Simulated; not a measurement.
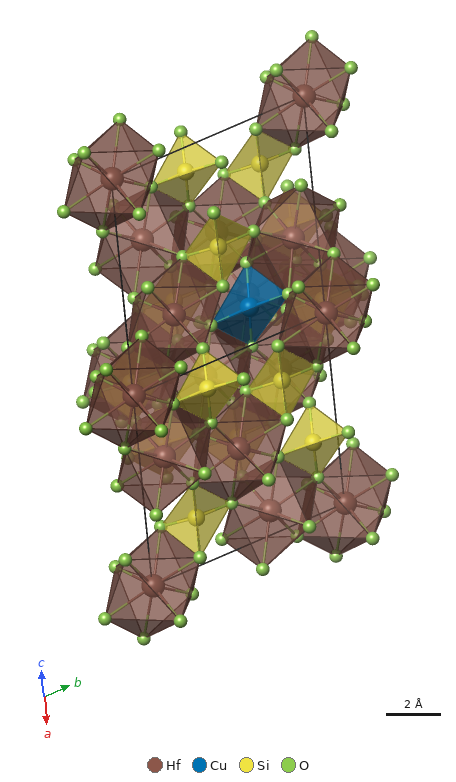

Figure 1. The structure as given in the input (polyhedral view of the cell of the calculation, seen at an oblique angle; polyhedra are completed across the faces of the cell). An atom can appear more than once, as a periodic image.

# Geometry relaxation of Hf₈CuSi₇O₃₂ (charge +1) (part 1 of 4)

- system: Hf₈CuSi₇O₃₂ (defect cell, 48 atoms in the cell, total charge +1)
- method: DFT PBE, scalar-relativistic, plane waves, PAW, spin-polarised

The structure derives from an entry of the Crystallography Open Database. It belongs to a series of runs on one base structure; here: Cu on a Si site (b), charge +1, atoms relaxed at the host's cell.

**The input**
```yaml
crystal:
  lattice:
    - [0.0, -6.6454903868, -6.014447509]
    - [6.6454903868, 0.0, 6.014447509]
    - [-6.6454903868, 0.0, 6.014447509]
  atoms:
    - { symbol: Hf, position: [0.0, 0.125, 0.625] }
    - { symbol: Hf, position: [0.5, 0.8778795064, 0.8778795064] }
    - { symbol: Hf, position: [0.0, 0.625, 0.125] }
    - { symbol: Hf, position: [0.5, 0.3721204936, 0.3721204936] }
    - { symbol: Hf, position: [-0.0043988664, 0.5002462016, 0.5002462016] }
    - { symbol: Hf, position: [0.5, 0.245354932, 0.7497537984] }
    - { symbol: Hf, position: [0.0043988664, 0.004645068, 0.004645068] }
    - { symbol: Hf, position: [0.5, 0.7497537984, 0.245354932] }
    - { symbol: Cu, position: [0.5, 0.625, 0.625], spin: 2.0 }
    - { symbol: Si, position: [0.0, 0.375, 0.875] }
    - { symbol: Si, position: [0.5, 0.125, 0.125] }
    - { symbol: Si, position: [0.0, 0.875, 0.375] }
    - { symbol: Si, position: [0.0041446, 0.2539547306, 0.2539547306] }
    - { symbol: Si, position: [0.5, -0.0039547306, 0.5001898694] }
    - { symbol: Si, position: [-0.0041446, 0.7498101306, 0.7498101306] }
    - { symbol: Si, position: [0.5, 0.5001898694, -0.0039547306] }
    - { symbol: O, position: [0.185139483, 0.2519308842, 0.2519308842] }
    - { symbol: O, position: [0.6841705755, -0.0025631607, 0.5026170563] }
    - { symbol: O, position: [0.1830146742, 0.7554106442, 0.7554106442] }
    - { symbol: O, position: [0.6841705755, 0.5026170563, -0.0025631607] }
    - { symbol: O, position: [0.5, 0.6167767776, 0.4237397366] }
    - { symbol: O, position: [-0.0043146688, 0.3744660575, 0.6906094632] }
    - { symbol: O, position: [0.5, 0.1274012886, 0.9433896541] }
    - { symbol: O, position: [1.0043146688, 0.8787807263, 0.194924132] }
    - { symbol: O, position: [0.3158294245, 0.3184464808, 0.8132662638] }
    - { symbol: O, position: [0.8169853258, 0.07239597, 0.07239597] }
    - { symbol: O, position: [0.3158294245, 0.8132662638, 0.3184464808] }
    - { symbol: O, position: [0.814860517, 0.5667914011, 0.5667914011] }
    - { symbol: O, position: [0.5, 0.4237397366, 0.6167767776] }
    - { symbol: O, position: [0.0043146688, 0.194924132, 0.8787807263] }
    - { symbol: O, position: [0.5, 0.9433896541, 0.1274012886] }
    - { symbol: O, position: [-0.0043146688, 0.6906094632, 0.3744660575] }
    - { symbol: O, position: [0.3069629589, 0.6332232224, 0.6332232224] }
    - { symbol: O, position: [0.8161434057, 0.3712192737, 0.8755339425] }
    - { symbol: O, position: [0.3159883655, 0.1225987114, 0.1225987114] }
    - { symbol: O, position: [0.8161434057, 0.8755339425, 0.3712192737] }
    - { symbol: O, position: [0.5, 0.6832085989, 0.9980691158] }
    - { symbol: O, position: [0.005180217, 0.4367337362, 0.2525631607] }
    - { symbol: O, position: [0.5, 0.17760403, 0.4945893558] }
    - { symbol: O, position: [-0.005180217, 0.9315535192, 0.7473829437] }
    - { symbol: O, position: [0.6930370411, 0.8262602634, 0.8262602634] }
    - { symbol: O, position: [0.1838565943, 0.5593905368, 0.055075868] }
    - { symbol: O, position: [0.6840116345, 0.3066103459, 0.3066103459] }
    - { symbol: O, position: [0.1838565943, 0.055075868, 0.5593905368] }
    - { symbol: O, position: [0.005180217, 0.2525631607, 0.4367337362] }
    - { symbol: O, position: [0.5, 0.9980691158, 0.6832085989] }
    - { symbol: O, position: [-0.005180217, 0.7473829437, 0.9315535192] }
    - { symbol: O, position: [0.5, 0.4945893558, 0.17760403] }
  host:
    lattice:
      - [-3.3227451934, 3.3227451934, 3.0072237545]
      - [3.3227451934, -3.3227451934, 3.0072237545]
      - [3.3227451934, 3.3227451934, -3.0072237545]
    atoms:
      - { symbol: Hf, position: [0.75, 0.25, 0.5] }
      - { symbol: Hf, position: [0.0, 0.0, 0.0] }
      - { symbol: Si, position: [0.25, 0.75, 0.5] }
      - { symbol: Si, position: [0.5, 0.5, 0.0] }
      - { symbol: O, position: [0.1347369474, 0.3189317713, 0.8158051761] }
      - { symbol: O, position: [0.0689317713, 0.7531265952, 0.6841948239] }
      - { symbol: O, position: [0.5031265952, 0.3189317713, 0.1841948239] }
      - { symbol: O, position: [0.0689317713, 0.3847369474, 0.3158051761] }
      - { symbol: O, position: [0.6152630526, 0.9310682287, 0.6841948239] }
      - { symbol: O, position: [0.6810682287, 0.8652630526, 0.1841948239] }
      - { symbol: O, position: [0.2468734048, 0.9310682287, 0.3158051761] }
      - { symbol: O, position: [0.6810682287, 0.4968734048, 0.8158051761] }
total_charge: 1
basis:
  ecutwfc: 420
  xc_grid: 2
kpoints:
  mp_grid: { grid: [2, 2, 2], shift: [0.5, 0.5, 0.5] }
hamiltonian:
  xc: pbe
scf:
  occupations: { method: gaussian, width: 0.01 }
output:
  forces: true
  stress: false
  eigenvalues: true
  populations: true
  charged_corrections:
    defect_position: [0.5, 0.625, 0.625]
    epsilon: [[12.6905, 0.0, 0.0], [0.0, 12.6905, 0.0], [0.0, 0.0, 12.4803]]
  write_density: true
  write_potential: true
  elf: true
  volumetric_format: npy
magnetization:
  spin_polarized: true
relax:
  adjacent_minimum: "off"
  f_tol: 0.025
  max_steps: 45
```

Hardware: 4 threads of Oxide Virtual Turin-like (Zen 5), 32 GiB of memory available, shared host.

Launched with:
```bash
dft run input.yaml --threads 4 --pin off --max-ram 10240MiB --backend cpu --events-out ev --progress --plain --runs-dir out
```

**What the program printed**
```
Engine: dft, x86_64-unknown-linux-gnu
Pseudopotentials: kind: paw
Pseudopotential: Hf, paw, valence charge 26, recommended cutoff 420 eV (normal), Hf.paw
Pseudopotential: Cu, paw, valence charge 19, recommended cutoff 420 eV (normal), Cu.paw
Pseudopotential: Si, paw, valence charge 4, recommended cutoff 420 eV (normal), Si.paw
Pseudopotential: O, paw, valence charge 6, recommended cutoff 420 eV (normal), O.paw
Functional definition: PBE
  parameter kappa = 0.804
  parameter beta = 0.06672455060314922
  exchange = pbe_x(kappa = kappa, mu = beta*pi^2/3)
  correlation = pbe_c(beta = beta)
Crystal: 48 atoms, lattice volume = 531.227 Å³
Basis set: ecut = 420 eV, 10349 PW (Γ), exchange–correlation on 120×120×120 points (8 copies of the dense FFT grid, shifted against one another)
Bands: 272, of which v1, the nominal top of the filled ones, is band 223 counted from 1 (222 counted from 0)
Symmetry: 8 space group operations
Space group: I-42m (ITA 121), of the structure as read, at distance tolerance 8.1e-5 Å
Magnetic group: BNS 121.327 (UNI 987), of the structure as read, at distance tolerance 8.1e-5 Å
k-points: 3 of 8 (time reversal used)
Non-local potential: Hf, projectors of the file, l = 0: 3, l = 1: 2, l = 2: 2, l = 3: 3
Non-local potential: Cu, projectors of the file, l = 0: 3, l = 1: 2, l = 2: 3, l = 3: 1
Non-local potential: Si, projectors of the file, l = 0: 2, l = 1: 2, l = 2: 2
Non-local potential: O, projectors of the file, l = 0: 2, l = 1: 2, l = 2: 1
PAW form: soft (Blöchl's): semilocal exchange-correlation on the pseudo side does not see the compensation charge
PAW one-centre angular grid: Hf, 590 points (default); XC on 64 Gauss nodes
PAW one-centre angular grid: Cu, 590 points (default); XC on 64 Gauss nodes
PAW one-centre angular grid: Si, 110 points (default); XC on 64 Gauss nodes
PAW one-centre angular grid: O, 110 points (default); XC on 64 Gauss nodes
Initial density: superposition of atomic densities (chi_scale 0.1, normalization cell, long waves kept (reshape's long-wave potential 0.10 eV rms))
Starting moments: Σ|m| = 2 μB on 1 of 48 sites
Initial wavefunctions: pseudopotential atomic-orbital guess
Functional: x = pbe(κ = 0.804, μ = 0.2195149727645171), c = pbe(β = 0.06672455060314922)
SCF iter   1: F=—  HF=-155116.200425 eV  |F-HF|=—  |Δ(HF+E_count)|=         —  Δρ=1.04e-1 (↑6.37e-2 ↓1.04e-1)  dr2=1.94e2  dr2_m=4.12e0  M=4.000 μB ∫|m|=4.003 μB  β_m=1.00  ethr=3.10e-3  ⟨swp⟩=6.0  Hψ=5283  notcnv=0  defer=217
preconditioner: auto → Resta (q_TF=auto, 2.650 Å⁻¹)  ε∞=5.3  [insulator: Δε(μ)=0.210 eV  Ē_g=15.093 eV  σ=0.010 eV  W_gap=1.00  n_scr=160 (ndim 8)  ℏωp=31.2 eV  f_vac=0.000  D(μ)=0.00/eV (n_scr^D=0)  ε∞_Penn≈5.3]
spin=Collinear: Resta preconditioning applied to the charge; magnetization (m = ρ↑ − ρ↓) channel mixes plain (no charge-response kernel on spin).
SCF iter   2: F=—  HF=-155095.910673 eV  |F-HF|=—  |Δ(HF+E_count)|=    2.03e1  Δρ=1.23e-1 (↑4.28e-2 ↓1.23e-1)  dr2=8.98e1  dr2_m=2.39e1  M=0.999 μB ∫|m|=1.051 μB  β_m=0.30  ethr=3.10e-3  ⟨swp⟩=3.0  Hψ=3872  notcnv=0  defer=261
SCF iter   3: F=—  HF=-155084.833498 eV  |F-HF|=—  |Δ(HF+E_count)|=    1.11e1  Δρ=5.55e-2 (↑5.55e-2 ↓3.30e-2)  dr2=4.70e1  dr2_m=1.55e0  M=2.004 μB ∫|m|=2.064 μB  β_m=0.30  ethr=3.10e-3  ⟨swp⟩=3.7  Hψ=3558  notcnv=0  defer=251
SCF iter   4: F=—  HF=-155075.781088 eV  |F-HF|=—  |Δ(HF+E_count)|=    9.05e0  Δρ=2.67e-2 (↑2.49e-2 ↓2.67e-2)  dr2=3.76e0  dr2_m=2.51e0  M=2.500 μB ∫|m|=2.519 μB  β_m=0.30  ethr=3.10e-3  ⟨swp⟩=3.0  Hψ=3266  notcnv=0  defer=249
SCF iter   5: F=—  HF=-155075.823778 eV  |F-HF|=—  |Δ(HF+E_count)|=   4.27e-2  Δρ=3.21e-2 (↑1.72e-2 ↓3.21e-2)  dr2=6.38e0  dr2_m=2.08e0  M=2.961 μB ∫|m|=2.986 μB  β_m=0.30  ethr=8.42e-4  ⟨swp⟩=2.5  Hψ=3165  notcnv=0  defer=249
SCF iter   6: F=—  HF=-155075.844155 eV  |F-HF|=—  |Δ(HF+E_count)|=   2.04e-2  Δρ=1.36e-2 (↑1.03e-2 ↓1.36e-2)  dr2=5.16e-1  dr2_m=5.50e-1  M=3.146 μB ∫|m|=3.177 μB  β_m=0.30  ethr=8.42e-4  ⟨swp⟩=2.2  Hψ=1579  notcnv=0  defer=249
SCF iter   7: F=—  HF=-155076.116188 eV  |F-HF|=—  |Δ(HF+E_count)|=   2.72e-1  Δρ=8.13e-3 (↑7.27e-3 ↓8.13e-3)  dr2=8.08e-2  dr2_m=2.66e-1  M=3.480 μB ∫|m|=3.515 μB  β_m=1.00  ethr=1.16e-4  ⟨swp⟩=2.8  Hψ=3090  notcnv=0  defer=258
SCF iter   8: F=—  HF=-155076.186433 eV  |F-HF|=—  |Δ(HF+E_count)|=   7.02e-2  Δρ=5.79e-3 (↑2.64e-3 ↓5.79e-3)  dr2=2.30e-1  dr2_m=5.25e-2  M=4.000 μB ∫|m|=4.064 μB  β_m=1.00  ethr=1.81e-5  ⟨swp⟩=3.0  Hψ=2765  notcnv=0  defer=258
SCF iter   9: F=—  HF=-155076.197406 eV  |F-HF|=—  |Δ(HF+E_count)|=   1.10e-2  Δρ=3.08e-3 (↑2.33e-3 ↓3.08e-3)  dr2=5.83e-2  dr2_m=2.38e-2  M=3.500 μB ∫|m|=3.638 μB  β_m=0.30  ethr=1.81e-5  ⟨swp⟩=3.2  Hψ=2849  notcnv=0  defer=258
SCF iter  10: F=—  HF=-155076.214143 eV  |F-HF|=—  |Δ(HF+E_count)|=   1.67e-2  Δρ=1.43e-3 (↑1.43e-3 ↓1.03e-3)  dr2=3.38e-2  dr2_m=1.30e-3  M=3.876 μB ∫|m|=3.987 μB  β_m=0.30  ethr=1.31e-5  ⟨swp⟩=2.2  Hψ=2379  notcnv=0  defer=258
SCF iter  11: F=—  HF=-155076.227290 eV  |F-HF|=—  |Δ(HF+E_count)|=   1.31e-2  Δρ=1.28e-3 (↑1.13e-3 ↓1.28e-3)  dr2=2.20e-2  dr2_m=4.24e-3  M=3.933 μB ∫|m|=4.049 μB  β_m=0.30  ethr=7.58e-6  ⟨swp⟩=2.0  Hψ=2723  notcnv=0  defer=258
Mixer restart at iter 11: flushing history
spin-set hold released at iteration 11 (site moments contracting): the magnetisation degrees of freedom join the quasi-Newton model from the next iteration; the mixer history was flushed
SCF iter  12: F=—  HF=-155076.233824 eV  |F-HF|=—  |Δ(HF+E_count)|=   6.53e-3  Δρ=2.82e-3 (↑1.19e-3 ↓2.82e-3)  dr2=4.08e-2  dr2_m=1.48e-2  M=3.541 μB ∫|m|=3.691 μB  β_m=0.27  ethr=4.94e-6  ⟨swp⟩=2.0  Hψ=2160  notcnv=0  defer=258
SCF iter  13: F=—  HF=-155076.234606 eV  |F-HF|=—  |Δ(HF+E_count)|=   7.82e-4  Δρ=1.15e-3 (↑9.00e-4 ↓1.15e-3)  dr2=2.28e-2  dr2_m=1.57e-3  M=3.927 μB ∫|m|=4.051 μB  β_m=0.25  ethr=4.94e-6  ⟨swp⟩=2.0  Hψ=2741  notcnv=0  defer=258
SCF iter  14: F=—  HF=-155076.236871 eV  |F-HF|=—  |Δ(HF+E_count)|=   2.27e-3  Δρ=8.09e-4 (↑4.52e-4 ↓8.09e-4)  dr2=4.39e-3  dr2_m=1.47e-3  M=3.851 μB ∫|m|=3.982 μB  β_m=0.13  ethr=4.94e-6  ⟨swp⟩=2.0  Hψ=1598  notcnv=0  defer=258
SCF iter  15: F=—  HF=-155076.236508 eV  |F-HF|=—  |Δ(HF+E_count)|=   3.63e-4  Δρ=3.29e-4 (↑2.71e-4 ↓3.29e-4)  dr2=5.09e-4  dr2_m=3.75e-4  M=3.801 μB ∫|m|=3.939 μB  β_m=0.47  ethr=9.85e-7  ⟨swp⟩=2.0  Hψ=2073  notcnv=0  defer=258
SCF iter  16: F=—  HF=-155076.237096 eV  |F-HF|=—  |Δ(HF+E_count)|=   5.88e-4  Δρ=1.41e-4 (↑9.17e-5 ↓1.41e-4)  dr2=2.01e-4  dr2_m=4.65e-5  M=3.805 μB ∫|m|=3.950 μB  β_m=0.62  ethr=1.14e-7  ⟨swp⟩=2.0  Hψ=2527  notcnv=0  defer=258
SCF iter  17: F=—  HF=-155076.237117 eV  |F-HF|=—  |Δ(HF+E_count)|=   2.06e-5  Δρ=1.50e-4 (↑5.41e-5 ↓1.50e-4)  dr2=1.86e-4  dr2_m=2.88e-5  M=3.805 μB ∫|m|=3.952 μB  β_m=0.70  ethr=4.51e-8  ⟨swp⟩=2.0  Hψ=1793  notcnv=0  defer=258
SCF iter  18: F=-155076.237111 eV  HF=-155076.237113 eV  |F-HF|=1.53e-6  |Δ(HF+E_count)|=   4.20e-6  Δρ=1.43e-5 (↑9.04e-6 ↓1.43e-5)  dr2=1.94e-6  dr2_m=2.24e-7  M=3.790 μB ∫|m|=3.939 μB  ethr=3.50e-9  ⟨swp⟩=16.7  Hψ=14926  notcnv=0
SCF 1 converged in 18 iterations: F = -155076.237111 eV  dr2 = 1.94e-6
  greatest PAW one-centre occupation: 1.000 electrons in one spin orbital (limit 2), on the Cu atom at site 8 (counted from 0), in its partial waves of l = 0
relax step   1: F+E_penalty+E_count = -155076.23711137 eV  Δ(F+E_penalty+E_count) = +0.000e0 eV  max|allowed force component| = 5.745e-1 eV/Å  Δτ_max = 0.0000 Å  (18 SCF iters, dr2 threshold 1.56e-5 eV, accepted)
Initial density: handed on by an earlier stage of this run
Starting moments: Σ|m| = 2 μB on 1 of 48 sites; this step starts from the density that it was given
Initial wavefunctions: those handed on with the density
iter 1 solved again at ethr=7.37e-5 eV; its pass at ethr=3.10e-3 eV (dr2=3.29e-1 eV) is discarded
SCF iter   1: F=—  HF=-155076.307076 eV  |F-HF|=—  |Δ(HF+E_count)|=         —  Δρ=5.48e-3 (↑1.67e-3 ↓5.48e-3)  dr2=3.22e-1  dr2_m=3.24e-2  M=4.000 μB ∫|m|=4.139 μB  β_m=0.30  ethr=7.37e-5  ⟨swp⟩=1.8  Hψ=3851  notcnv=0  defer=252
preconditioner: auto → Resta (q_TF=auto, 2.650 Å⁻¹)  ε∞=4.7  [insulator: Δε(μ)=0.017 eV  Ē_g=17.165 eV  σ=0.010 eV  W_gap=0.76  n_scr=160 (ndim 8)  ℏωp=33.1 eV  f_vac=0.066  D(μ)=14.11/eV (n_scr^D=104)  ε∞_Penn≈4.7]
spin=Collinear: Resta preconditioning applied to the charge; magnetization (m = ρ↑ − ρ↓) channel mixes plain (no charge-response kernel on spin).
SCF iter   2: F=—  HF=-155076.290860 eV  |F-HF|=—  |Δ(HF+E_count)|=   1.62e-2  Δρ=4.13e-3 (↑1.33e-3 ↓4.13e-3)  dr2=9.72e-2  dr2_m=1.61e-2  M=3.997 μB ∫|m|=4.134 μB  β_m=0.26  ethr=7.22e-5  ⟨swp⟩=2.0  Hψ=1944  notcnv=0  defer=252
SCF iter   3: F=—  HF=-155076.281034 eV  |F-HF|=—  |Δ(HF+E_count)|=   9.83e-3  Δρ=1.42e-3 (↑9.67e-4 ↓1.42e-3)  dr2=1.87e-2  dr2_m=2.16e-3  M=4.000 μB ∫|m|=4.143 μB  β_m=0.25  ethr=2.18e-5  ⟨swp⟩=2.5  Hψ=3177  notcnv=0  defer=256
SCF iter   4: F=—  HF=-155076.277213 eV  |F-HF|=—  |Δ(HF+E_count)|=   3.82e-3  Δρ=6.44e-4 (↑6.44e-4 ↓6.33e-4)  dr2=4.94e-3  dr2_m=6.68e-4  M=4.000 μB ∫|m|=4.147 μB  β_m=0.36  ethr=4.18e-6  ⟨swp⟩=2.0  Hψ=2018  notcnv=0  defer=257
SCF iter   5: F=—  HF=-155076.276197 eV  |F-HF|=—  |Δ(HF+E_count)|=   1.02e-3  Δρ=2.27e-4 (↑1.95e-4 ↓2.27e-4)  dr2=4.26e-4  dr2_m=1.01e-4  M=4.000 μB ∫|m|=4.156 μB  β_m=0.55  ethr=1.11e-6  ⟨swp⟩=2.0  Hψ=2678  notcnv=0  defer=257
SCF iter   6: F=—  HF=-155076.276205 eV  |F-HF|=—  |Δ(HF+E_count)|=   8.57e-6  Δρ=8.04e-5 (↑5.25e-5 ↓8.04e-5)  dr2=4.46e-5  dr2_m=8.81e-6  M=4.000 μB ∫|m|=4.161 μB  β_m=0.60  ethr=9.55e-8  ⟨swp⟩=2.0  Hψ=2669  notcnv=0  defer=257
SCF iter   7: F=-155076.276202 eV  HF=-155076.276203 eV  |F-HF|=1.45e-6  |Δ(HF+E_count)|=   1.83e-6  Δρ=2.71e-5 (↑1.32e-5 ↓2.71e-5)  dr2=4.52e-6  dr2_m=7.81e-7  M=4.000 μB ∫|m|=4.163 μB  ethr=4.62e-9  ⟨swp⟩=15.0  Hψ=15388  notcnv=0
SCF 2 converged in 7 iterations: F = -155076.276202 eV  dr2 = 4.52e-6
relax step   2: F+E_penalty+E_count = -155076.27620181 eV  Δ(F+E_penalty+E_count) = -3.909e-2 eV  max|allowed force component| = 1.328e-1 eV/Å  Δτ_max = 0.0196 Å  (7 SCF iters, dr2 threshold 2.06e-5 eV, accepted)
```

Timing: the PBE relaxation behind this (48 atoms in its input) took 2.5 min (wall time) on 4 threads of virtual AMD Turin (Zen 5). The machine was shared, so the time is rough. The program was a development build.
